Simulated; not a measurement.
Single-point calculation, with input and output: CH8SSi2

The run: single-point calculation of CH8SSi2. Method and program: RKS revPBE/pcseg-2.

The geometry comes from this level: PBE0-D4/def2-TZVP. Figures and captions count atoms from 1; the log counts them from 0 in places.

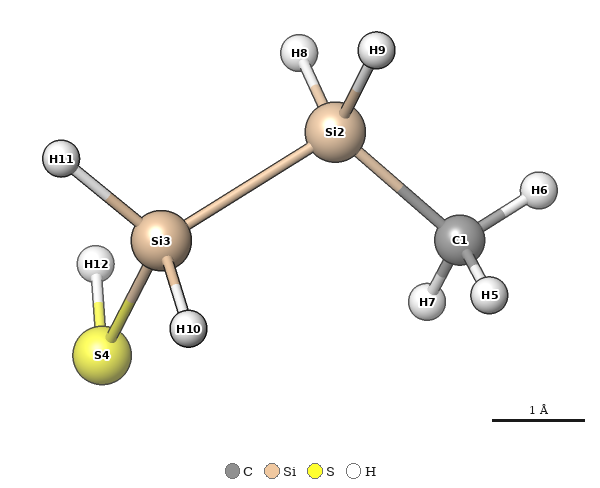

**Figure 1.** The structure as given in the input (ball-and-stick view, seen at a tilt; atoms are numbered from 1 in the order of the input). Bond lengths as drawn: C–H 1.09 Å, C–Si 1.87 Å, H–S 1.34 Å, H–Si 1.49 Å, Si–Si 2.34 Å and S–Si 2.15 Å.

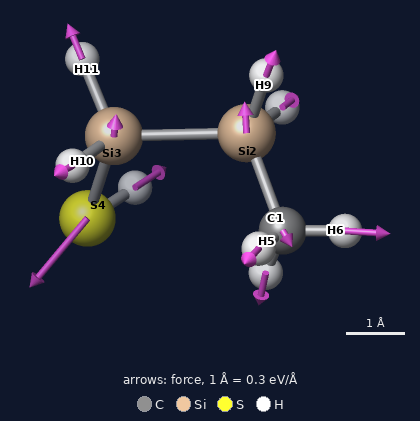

**Figure 2.** Forces on the atoms as pink arrows (ball-and-stick view, seen at a tilt; atoms are numbered from 1 in the order of the input). The largest act on S4 (0.48 eV/Å); H12 (0.28 eV/Å); H6 (0.24 eV/Å); H5 (0.23 eV/Å), among others. The geometry is not a stationary point of this energy.

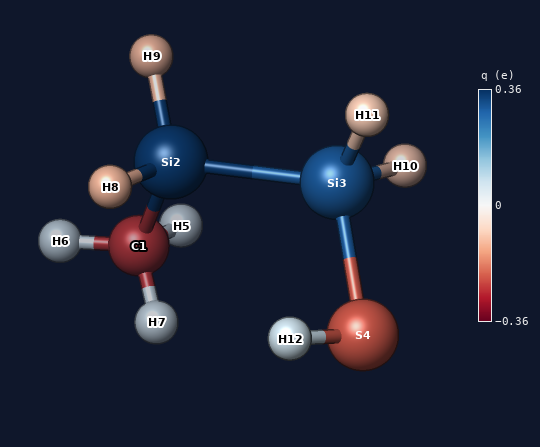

**Figure 3.** Mulliken charges, as the colour of each atom (ball-and-stick view, seen at an oblique angle; atoms are numbered from 1 in the order of the input). By element: C −0.25, Si +0.30 to +0.34, S −0.22 and H −0.11 to +0.07 e.

These pictures come from the run below.

The input
```yaml
crystal:
  periodic: [false, false, false]
  atoms:
    - {symbol: C, position_ang: [-0.887216, 1.613750, -0.214571]}
    - {symbol: Si, position_ang: [-0.247604, 0.308632, 0.967625]}
    - {symbol: Si, position_ang: [1.292735, -1.081581, -0.111393]}
    - {symbol: S, position_ang: [0.353271, -1.994150, -1.817334]}
    - {symbol: H, position_ang: [-0.079586, 2.278104, -0.529257]}
    - {symbol: H, position_ang: [-1.665070, 2.218975, 0.255759]}
    - {symbol: H, position_ang: [-1.306133, 1.143130, -1.106526]}
    - {symbol: H, position_ang: [-1.365276, -0.558189, 1.442415]}
    - {symbol: H, position_ang: [0.378926, 0.933020, 2.168003]}
    - {symbol: H, position_ang: [2.417554, -0.309070, -0.703404]}
    - {symbol: H, position_ang: [1.864103, -2.109188, 0.802615]}
    - {symbol: H, position_ang: [-0.678705, -2.498735, -1.119831]}
basis:
  gaussian: {orbitals: pcseg-2, nuclear_model: gaussian}
hamiltonian: {xc: {name: revPBE}}
output: {forces: true}
```

Launched with:
```bash
dft run in.yaml --threads 4 --pin off --events-out ev --progress --plain --max-ram 10444MiB
```

Log
```
Functional definition: revPBE
  name "revPBE"
  cite "Zhang & Yang, Phys. Rev. Lett. 80, 890 (1998) doi:10.1103/PhysRevLett.80.890"
  cite "Perdew, Burke & Ernzerhof, Phys. Rev. Lett. 77, 3865 (1996) doi:10.1103/PhysRevLett.77.3865"
  parameter kappa = 1.245
  parameter beta = 0.06672455060314922
  exchange = pbe_x(kappa = kappa, mu = beta*pi^2/3)
  correlation = pbe_c(beta = beta)
1342 factors; their error is unknown
mean field evaluation 1: about -27746.0247 eV, gradient 6.2e1 eV
mean field evaluation 2: about -27733.2016 eV, gradient 8.4e1 eV
mean field evaluation 4: about -27755.2500 eV, gradient 4.7e0 eV
mean field evaluation 8: about -27755.3217 eV, gradient 1.6e-1 eV
mean field evaluation 16: about -27755.2596 eV, gradient 4.6e-4 eV
mean field -27755.25955590 eV, -1019.9869754888 hartree, gradient 1.8e-5 eV, S^2 0.000000; 0 other end points of the search recorded, 0 dependent functions left out
the calculation of the forces begins
reference -27755.25963309 eV, -1019.9869783255 hartree; 29, 29 occupied and 215, 215 virtual orbitals, 1342 factors
Total energy: -27755.25963309 eV, -1019.9869783255 hartree
Atom 0 at    -0.887216     1.613750    -0.214571 Å, force    -0.043920     0.079240    -0.051820 eV/Å
Atom 1 at    -0.247604     0.308632     0.967625 Å, force     0.054347    -0.062412     0.144664 eV/Å
Atom 2 at     1.292735    -1.081581    -0.111393 Å, force     0.058620     0.011701     0.118089 eV/Å
Atom 3 at     0.353271    -1.994150    -1.817334 Å, force     0.084638    -0.083857    -0.465791 eV/Å
Atom 4 at    -0.079586     2.278104    -0.529257 Å, force     0.158277     0.156079    -0.075229 eV/Å
Atom 5 at    -1.665070     2.218975     0.255759 Å, force    -0.172206     0.139192     0.090895 eV/Å
Atom 6 at    -1.306133     1.143130    -1.106526 Å, force    -0.101220    -0.066933    -0.189300 eV/Å
Atom 7 at    -1.365276    -0.558189     1.442415 Å, force    -0.138730    -0.103764     0.068458 eV/Å
Atom 8 at     0.378926     0.933020     2.168003 Å, force     0.073043     0.079430     0.159477 eV/Å
Atom 9 at     2.417554    -0.309070    -0.703404 Å, force     0.150595     0.093446    -0.066776 eV/Å
Atom 10 at     1.864103    -2.109188     0.802615 Å, force     0.094791    -0.123884     0.131508 eV/Å
Atom 11 at    -0.678705    -2.498735    -1.119831 Å, force    -0.218234    -0.118238     0.135824 eV/Å
Dipole moment:    -0.143834     0.179971     0.146031 e Å
```

Key numbers

```tsv
quantity	value
outcome	converged
total energy	−27755.2596 eV
SCF solution under orbital rotations	stable
largest force (length of the vector)	0.481 eV/Å
dipole moment	1.31 D
hardware	4 threads of Arm Neoverse V1, 23 GiB of memory available, shared host
wall time	2.5 s (CPU time 9.1 s)
peak memory	0.31 GiB
```
